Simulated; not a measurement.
**Geometry relaxation of BN**

- system: BN (P6₃/mmc, 12 atoms in the cell)
- method: DFT r2SCAN, scalar-relativistic, plane waves, PAW, no spin polarisation

The structure derives from a Materials Project entry. It belongs to a series of runs on one base structure; here: 0 of 6 N sites taken by Bi, cell and atoms relaxed.

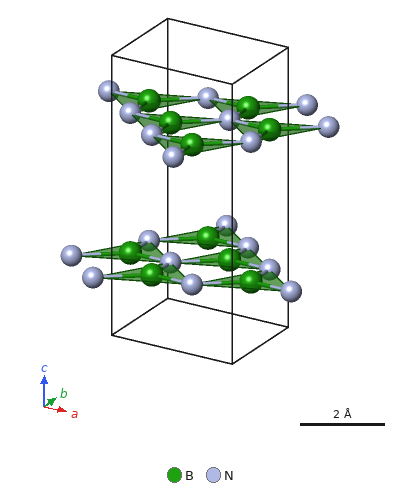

Figure 1. The input geometry (polyhedral view of the cell of the calculation, seen slightly off an axis; polyhedra are completed across the faces of the cell). An atom can appear more than once, as a periodic image.

Input file:
```yaml
crystal:
  lattice:
    - [3.751389727, -2.1658658687, 0.0]
    - [-1.0e-10, 4.3317317374, 0.0]
    - [0.0, 0.0, 6.8742604315]
  atoms:
    - { symbol: B, position: [0.0, 0.3333333333, 0.25] }
    - { symbol: B, position: [0.6666666667, 0.6666666667, 0.25] }
    - { symbol: B, position: [0.3333333333, 0.0, 0.25] }
    - { symbol: B, position: [0.3333333333, 0.3333333333, 0.75] }
    - { symbol: B, position: [0.0, 0.6666666667, 0.75] }
    - { symbol: B, position: [0.6666666667, 0.0, 0.75] }
    - { symbol: "N", position: [0.0, 0.3333333333, 0.75] }
    - { symbol: "N", position: [0.6666666667, 0.6666666667, 0.75] }
    - { symbol: "N", position: [0.3333333333, 0.0, 0.75] }
    - { symbol: "N", position: [0.3333333333, 0.3333333333, 0.25] }
    - { symbol: "N", position: [0.0, 0.6666666667, 0.25] }
    - { symbol: "N", position: [0.6666666667, 0.0, 0.25] }
basis:
  ecutwfc: 500
kpoints:
  mp_grid: { grid: [6, 6, 6] }
hamiltonian:
  xc: r2scan
scf:
  occupations: { method: gaussian, width: 0.01 }
output:
  forces: true
  stress: true
  eigenvalues: true
relax:
  adjacent_minimum: "off"
  f_tol: 0.015
  max_steps: 60
  cell: { stress_tol: 0.15 }
```

Run on 2 threads of Intel Xeon (Granite Rapids), 192 GiB of memory available, shared host.

Command:
```bash
dft run input.yaml --threads 2 --pin off --max-ram 5120MiB --backend cpu --events-out ev --progress --plain --runs-dir out
```

Log:
```
Engine: dft, x86_64-unknown-linux-gnu
Pseudopotentials: kind: paw
Pseudopotential: B, paw, valence charge 3, recommended cutoff 500 eV (meta_gga), B.paw
Pseudopotential: N, paw, valence charge 5, recommended cutoff 500 eV (meta_gga), N.paw
Functional definition: r2SCAN
  parameter k0 = 0.174
  parameter k1 = 0.065
  parameter a1 = 4.9479
  exchange = r2scan_x(k0 = k0, k1 = k1, a1 = a1)
  correlation = r2scan_c
Crystal: 12 atoms, lattice volume = 111.707 Å³
Basis set: ecut = 500 eV, 2827 PW (Γ), exchange–correlation on 128×128×216 points (64 copies of the dense FFT grid, shifted against one another)
Bands: 36, of which v1, the nominal top of the filled ones, is band 24 counted from 1 (23 counted from 0)
Symmetry: 72 space group operations
Space group: P63/mmc (ITA 194), of the structure as read, at distance tolerance 4.8e-5 Å
k-points: 28 of 216
Non-local potential: B, projectors of the file, l = 0: 2, l = 1: 2, l = 2: 1
Non-local potential: N, projectors of the file, l = 0: 2, l = 1: 2, l = 2: 1
PAW form: soft (Blöchl's): semilocal exchange-correlation on the pseudo side does not see the compensation charge
PAW frozen core: B, regenerated for the run's functional (the file was generated under x = pbe(κ = 0.804, μ = 0.2195149727645171), c = pbe(β = 0.06672455060314922))
PAW frozen core: N, regenerated for the run's functional (the file was generated under x = pbe(κ = 0.804, μ = 0.2195149727645171), c = pbe(β = 0.06672455060314922))
PAW one-centre angular grid: B, 302 points (default); XC on 160 Gauss nodes
PAW one-centre angular grid: N, 302 points (default); XC on 160 Gauss nodes
Initial density: superposition of atomic densities (neutral atoms: chi_scale 0, normalization atom), corrected by the library's trained network
Initial wavefunctions: pseudopotential atomic-orbital guess
Functional: x = r2scan, c = r2scan; τ floored in thin density (d = 2e-4 eV/Å³)
SCF iter   1: F=—  HF=-3264.355035 eV  |F-HF|=—  |Δ(HF+E_count)|=         —  Δρ=8.31e-3  dr2=5.58e-2  dr2_τ=2.07e0  ethr=1.77e-3  ⟨swp⟩=9.0  Hψ=5494  notcnv=0  defer=9
preconditioner: auto → Resta (q_TF=auto, 2.370 Å⁻¹)  ε∞=3.1  [insulator: Δε(μ)=4.909 eV  Ē_g=16.784 eV  σ=0.010 eV  W_gap=1.00  n_scr=22 (ndim 8)  ℏωp=24.3 eV  f_vac=0.038  D(μ)=0.00/eV (n_scr^D=0)  ε∞_Penn≈3.1]
SCF iter   2: F=—  HF=-3264.750216 eV  |F-HF|=—  |Δ(HF+E_count)|=   3.95e-1  Δρ=5.79e-3  dr2=2.23e-2  dr2_τ=6.29e-4  ethr=1.16e-4  ⟨swp⟩=2.9  Hψ=2172  notcnv=0  defer=173
SCF iter   3: F=—  HF=-3264.747568 eV  |F-HF|=—  |Δ(HF+E_count)|=   2.65e-3  Δρ=1.17e-3  dr2=9.85e-4  dr2_τ=2.45e-4  ethr=4.64e-5  ⟨swp⟩=2.1  Hψ=1579  notcnv=0  defer=173
SCF iter   4: F=—  HF=-3264.747616 eV  |F-HF|=—  |Δ(HF+E_count)|=   4.81e-5  Δρ=2.17e-4  dr2=4.22e-5  dr2_τ=3.07e-6  ethr=2.05e-6  ⟨swp⟩=2.0  Hψ=1574  notcnv=0  defer=173
SCF iter   5: F=—  HF=-3264.747640 eV  |F-HF|=—  |Δ(HF+E_count)|=   2.44e-5  Δρ=1.09e-4  dr2=1.01e-5  dr2_τ=1.07e-6  ethr=8.79e-8  ⟨swp⟩=2.0  Hψ=1507  notcnv=0  defer=173
SCF iter   6: F=—  HF=-3264.747641 eV  |F-HF|=—  |Δ(HF+E_count)|=   2.97e-7  Δρ=2.69e-5  dr2=5.62e-7  dr2_τ=1.14e-8  ethr=2.09e-8  ⟨swp⟩=2.9  Hψ=1695  notcnv=0  defer=173
SCF iter   7: F=-3264.747641 eV  HF=-3264.747641 eV  |F-HF|=4.48e-9  |Δ(HF+E_count)|=   7.78e-8  Δρ=5.40e-6  dr2=2.11e-8  dr2_τ=4.99e-10  ethr=2.08e-10  ⟨swp⟩=15.6  Hψ=5703  notcnv=0
SCF 1 converged in 7 iterations: F = -3264.747641 eV  dr2 = 2.11e-8
  greatest PAW one-centre occupation: 0.805 electrons in one spin orbital (limit 2), on the N atom at site 11 (counted from 0), in its partial waves of l = 0
relax step   1: F+E_penalty+E_count = -3264.74764067 eV  Δ(F+E_penalty+E_count) = +0.000e0 eV  max|allowed force component| = 2.846e-17 eV/Å  Δτ_max = 0.0000 Å  P = +0.003 GPa  Ω = 111.707 Å³  (7 SCF iters, dr2 threshold 1.00e-7 eV, accepted)
Initial density: handed on by an earlier stage of this run
Initial wavefunctions: pseudopotential atomic-orbital guess (no wavefunctions were taken with the density)
iter 1 solved again at ethr=4.72e-8 eV; its pass at ethr=3.10e-3 eV (dr2=2.27e-5 eV) is discarded
SCF iter   1: F=—  HF=-3264.747642 eV  |F-HF|=—  |Δ(HF+E_count)|=         —  Δρ=5.15e-6  dr2=1.91e-8  dr2_τ=4.62e-10  ethr=4.72e-8  ⟨swp⟩=5.4  Hψ=8854  notcnv=0  defer=2
preconditioner: auto → Resta (q_TF=auto, 2.370 Å⁻¹)  ε∞=3.1  [insulator: Δε(μ)=4.888 eV  Ē_g=16.786 eV  σ=0.010 eV  W_gap=1.00  n_scr=22 (ndim 8)  ℏωp=24.3 eV  f_vac=0.031  D(μ)=0.00/eV (n_scr^D=0)  ε∞_Penn≈3.1]
SCF iter   2: F=—  HF=-3264.747641 eV  |F-HF|=—  |Δ(HF+E_count)|=   9.34e-7  Δρ=2.94e-6  dr2=4.32e-9  dr2_τ=3.32e-10  ethr=3.98e-11  ⟨swp⟩=2.2  Hψ=1721  notcnv=0  defer=1
SCF iter   3: F=-3264.747641 eV  HF=-3264.747641 eV  |F-HF|=9.05e-11  |Δ(HF+E_count)|=   1.35e-9  Δρ=5.39e-7  dr2=2.16e-10  dr2_τ=8.38e-11  ethr=2.25e-12  ⟨swp⟩=9.7  Hψ=4330  notcnv=0
SCF 2 converged in 3 iterations: F = -3264.747641 eV  dr2 = 2.16e-10
relax step   2: F+E_penalty+E_count = -3264.74764068 eV  Δ(F+E_penalty+E_count) = -4.980e-9 eV  max|allowed force component| = 4.921e-17 eV/Å  Δτ_max = 0.0000 Å  P = +0.003 GPa  Ω = 111.707 Å³  stress off target by 3.49e-2 GPa  SCF on the basis re-selected at this cell (its energy is not comparable with the rows above)  (3 SCF iters)
```

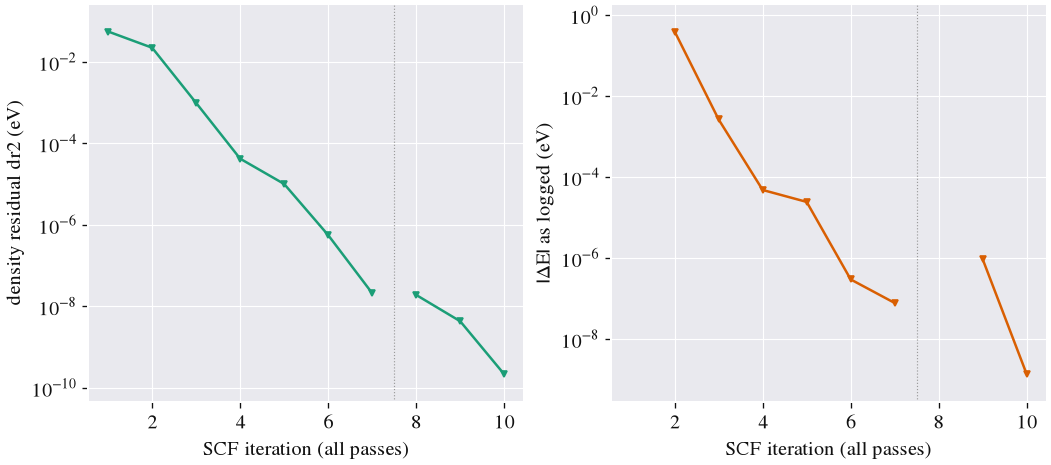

Figure 2. Convergence of the self-consistent field: density residual dr2 and size of the energy change against the SCF iteration. The dotted lines part the SCF passes of the relaxation: geometry steps, rejected trials and re-solves on a re-selected basis. The passes take 7 and 3 iterations.

```
basis re-selected at this cell: Δ(F+E_penalty+E_count) = -4.980e-9 eV, ΔP = +0.000 GPa vs the last step (what re-selecting the basis moved, of the pressure what is left beyond the Pulay correction that the steps carried, after the strain that the cell walked since its last selection, with what the two solves' SCF thresholds leave and, on support functions, any second-order correction that the steps lacked; it is no measure of the basis error at this ecutwfc). This SCF's stress stands 3.49e-2 GPa from its target on what of the cell is left free (relax.cell.stress_tol is 1.50e-1 GPa) and its largest allowed force component is 4.92e-17 eV/Å (relax.f_tol is 1.50e-2 eV/Å): within both
SCF converged after 3 iterations
Free energy (F): -3264.747641 eV
Harris-Foulkes:  -3264.747641 eV  (|F-HF|=9.05e-11)
Internal energy: -3264.747641 eV  (E = F + TS)
E sigma→0 (E₀):  -3264.747641 eV
Fermi energy:    6.582142 eV
--- Per-component energies (eV) ---
  E_band       = -160.046349
  E_kinetic    = 1101.913908
  E_local      = -2185.364063  (includes V_loc(G=0)·N_el)
  E_nonlocal   = 342.420928
  E_hartree    = 718.005646
  E_xc         = -546.009993
  E_vxc        = -757.287680  (∫ρ·V_xc dr)
  E_paw        = -1259.041625  (= ΣΔE_a)
  E_vpaw       = -141.159854  (= ΣTr[D̂ρ^β])
  E_aug_tail   = 0.000120  (compensation charges beyond the density's cutoff)
  E_vtau       = 43.418568  (kinetic-family band-sum trace: ∫τ·v_τ [+ j·A + Jᵃ·Aᵃ] dr)
  E_ewald      = -1436.384521
  E_core_change = -0.288040  (= ΣΔE_core)
  E_smearing   = -0.000000  (= −TS)
  E_closure    = -0.000000  (closes the sum)
  Σ components = -3264.747641   (vs F -3264.747641, Δ=0.00e0)
--- Forces (eV/Å), atoms counted from 1 ---
  atom   1  B      0.00000000     0.00000000     0.00000000
  atom   2  B      0.00000000    -0.00000000     0.00000000
  atom   3  B      0.00000000     0.00000000     0.00000000
  atom   4  B     -0.00000000    -0.00000000    -0.00000000
  atom   5  B     -0.00000000    -0.00000000    -0.00000000
  atom   6  B     -0.00000000    -0.00000000     0.00000000
  atom   7  N      0.00000000    -0.00000000    -0.00000000
  atom   8  N      0.00000000    -0.00000000    -0.00000000
  atom   9  N      0.00000000     0.00000000    -0.00000000
  atom  10  N     -0.00000000    -0.00000000     0.00000000
  atom  11  N     -0.00000000     0.00000000     0.00000000
  atom  12  N     -0.00000000     0.00000000     0.00000000
  max |Σ_I F_I| component: 2.00e-17 eV/Å
--- Stress (GPa, compression-positive) ---
       -0.012494       0.000000       0.000000
        0.000000      -0.012494       0.000000
        0.000000       0.000000       0.034930
  P = ⅓ Tr σ = 0.0033 GPa (0.033 kbar)
--- Band table (eV; the first three rows and the last of 28) ---
  k-point 0: bands = ["-14.6441", "-14.4228", "-10.7596", "-10.7596", "-10.7596", "-10.7596", "-4.0785", "-4.0785", "-3.9547", "-3.9547", "-3.3354", "-3.3354", "-3.3354", "-3.3354", "-2.1224", "-0.2836", "2.7917", "2.7917", "2.8188", "2.8188", "4.0881", "4.0881", "4.0881", "4.0881", "9.5331", "9.6141", "9.6141", "9.6141", "9.6141", "14.7405", "15.5005", "15.5005", "16.5551", "16.5551", "16.6546", "16.6546"]
  k-point 1: bands = ["-14.6299", "-14.4382", "-10.7596", "-10.7596", "-10.7596", "-10.7596", "-4.0704", "-4.0704", "-3.9631", "-3.9631", "-3.3365", "-3.3365", "-3.3365", "-3.3365", "-2.0199", "-0.4367", "2.7935", "2.7935", "2.8170", "2.8170", "4.1005", "4.1005", "4.1005", "4.1005", "9.5726", "9.5726", "9.5726", "9.5726", "9.8364", "14.2280", "15.6375", "15.6375", "16.5616", "16.5616", "16.6478", "16.6478"]
  k-point 2: bands = ["-14.5907", "-14.4801", "-10.7595", "-10.7595", "-10.7595", "-10.7595", "-4.0480", "-4.0480", "-3.9861", "-3.9861", "-3.3385", "-3.3385", "-3.3385", "-3.3385", "-1.7288", "-0.8249", "2.7985", "2.7985", "2.8120", "2.8120", "4.1256", "4.1256", "4.1256", "4.1256", "9.4905", "9.4905", "9.4905", "9.4905", "10.6637", "13.1061", "16.0399", "16.0399", "16.5796", "16.5796", "16.6293", "16.6293"]
  k-point 27: bands = ["-12.5156", "-12.5156", "-12.5156", "-12.5156", "-12.5156", "-12.5156", "-3.0190", "-3.0190", "-3.0190", "-3.0190", "-3.0190", "-3.0190", "0.4610", "0.4610", "0.4610", "0.4610", "0.4610", "0.4610", "1.4781", "1.4781", "1.4781", "1.4781", "1.4781", "1.4781", "11.8202", "11.8202", "11.8202", "11.8202", "11.8202", "11.8202", "14.7170", "14.7170", "14.7170", "14.7170", "14.7170", "14.7170"]
--- Relaxed structure (1 steps of the walk, 1 accepted, 1 SCFs on fresh bases) ---
  F+E_penalty+E_count = -3264.74764068 eV   max|allowed force component| = 4.921e-17 eV/Å   (the final SCF, on the basis selected at the relaxed cell)
  cell:  # Å, volume = 111.7068 Å³
    - [3.7513897269838514, -2.1658658686515886, 0.0]
    - [-5.000011061541959e-11, 4.331731737389779, 0.0]
    - [0.0, 0.0, 6.8742604315]
  atoms:
    - { symbol: B, position: [-8.077935669463161e-28, 0.33333333333333337, 0.25000000000000006] }
    - { symbol: B, position: [0.6666666666666667, 0.6666666666666667, 0.25000000000000006] }
    - { symbol: B, position: [0.33333333333333337, 0.0, 0.25000000000000006] }
    - { symbol: B, position: [0.33333333333333337, 0.33333333333333337, 0.7500000000000002] }
    - { symbol: B, position: [-1.6155871338926322e-27, 0.6666666666666667, 0.7500000000000002] }
    - { symbol: B, position: [0.6666666666666667, 0.0, 0.7500000000000002] }
    - { symbol: N, position: [-8.077935669463161e-28, 0.33333333333333337, 0.7500000000000002] }
    - { symbol: N, position: [0.6666666666666667, 0.6666666666666667, 0.7500000000000002] }
    - { symbol: N, position: [0.33333333333333337, 0.0, 0.7500000000000002] }
    - { symbol: N, position: [0.33333333333333337, 0.33333333333333337, 0.25000000000000006] }
    - { symbol: N, position: [-1.6155871338926322e-27, 0.6666666666666667, 0.25000000000000006] }
    - { symbol: N, position: [0.6666666666666667, 0.0, 0.25000000000000006] }
```

Trajectory as extended XYZ (Å, eV, eV/Å), 2 frames, from step=1 to step=2:
```
12
Lattice="3.7514 -2.1659 0.0000 0.0000 4.3317 0.0000 0.0000 0.0000 6.8743" Properties=species:S:1:pos:R:3:forces:R:3 step=1 energy=-3264.74764 pressure_GPa=0.00
B     0.0000    1.4439    1.7186    0.0000   0.0000   0.0000
B     2.5009    1.4439    1.7186    0.0000   0.0000   0.0000
B     1.2505   -0.7220    1.7186    0.0000   0.0000   0.0000
B     1.2505    0.7220    5.1557    0.0000   0.0000   0.0000
B     0.0000    2.8878    5.1557    0.0000   0.0000   0.0000
B     2.5009   -1.4439    5.1557    0.0000   0.0000   0.0000
N     0.0000    1.4439    5.1557    0.0000   0.0000   0.0000
N     2.5009    1.4439    5.1557    0.0000   0.0000   0.0000
N     1.2505   -0.7220    5.1557    0.0000   0.0000   0.0000
N     1.2505    0.7220    1.7186    0.0000   0.0000   0.0000
N     0.0000    2.8878    1.7186    0.0000   0.0000   0.0000
N     2.5009   -1.4439    1.7186    0.0000   0.0000   0.0000
12
Lattice="3.7514 -2.1659 0.0000 0.0000 4.3317 0.0000 0.0000 0.0000 6.8743" Properties=species:S:1:pos:R:3:forces:R:3 step=2 energy=-3264.74764 pressure_GPa=0.00
B     0.0000    1.4439    1.7186    0.0000   0.0000   0.0000
B     2.5009    1.4439    1.7186    0.0000   0.0000   0.0000
B     1.2505   -0.7220    1.7186    0.0000   0.0000   0.0000
B     1.2505    0.7220    5.1557    0.0000   0.0000   0.0000
B     0.0000    2.8878    5.1557    0.0000   0.0000   0.0000
B     2.5009   -1.4439    5.1557    0.0000   0.0000   0.0000
N     0.0000    1.4439    5.1557    0.0000   0.0000   0.0000
N     2.5009    1.4439    5.1557    0.0000   0.0000   0.0000
N     1.2505   -0.7220    5.1557    0.0000   0.0000   0.0000
N     1.2505    0.7220    1.7186    0.0000   0.0000   0.0000
N     0.0000    2.8878    1.7186    0.0000   0.0000   0.0000
N     2.5009   -1.4439    1.7186    0.0000   0.0000   0.0000
```

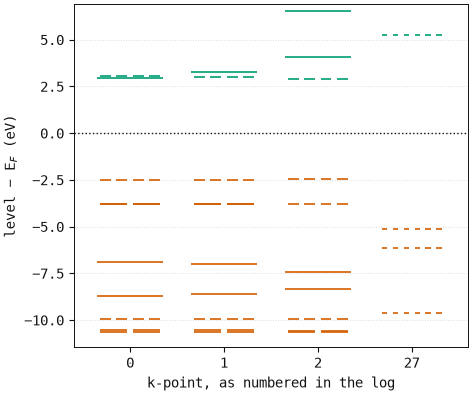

Figure 3. Kohn–Sham levels near the Fermi level (dotted) at the few k-points that the log prints; levels within 0.02 eV of each other stand side by side. Among these points the highest filled and lowest empty levels are 5.36 eV apart; the gap on the full mesh, 4.89 eV, has an edge at a point that isn't printed.

Key numbers:

| quantity | value |
| --- | --- |
| outcome | converged |
| space group (tolerance 0.01 Å) | P6₃/mmc (194) |
| electrons treated | 48 |
| free energy | −3264.7476 eV |
| Fermi energy | 6.582 eV |
| gap on the k-point mesh | 4.89 eV |
| pressure | 0.00 GPa |
| final volume | 111.71 Å³ |
| largest force (length of the vector) at the end | under 0.001 eV/Å |
| final cell | a = 4.332 Å, b = 4.332 Å, c = 6.874 Å, α = 90.00°, β = 90.00°, γ = 120.00° |
| wall time | 7.7 s (CPU time 15 s) |
| peak memory | 0.7 GiB |
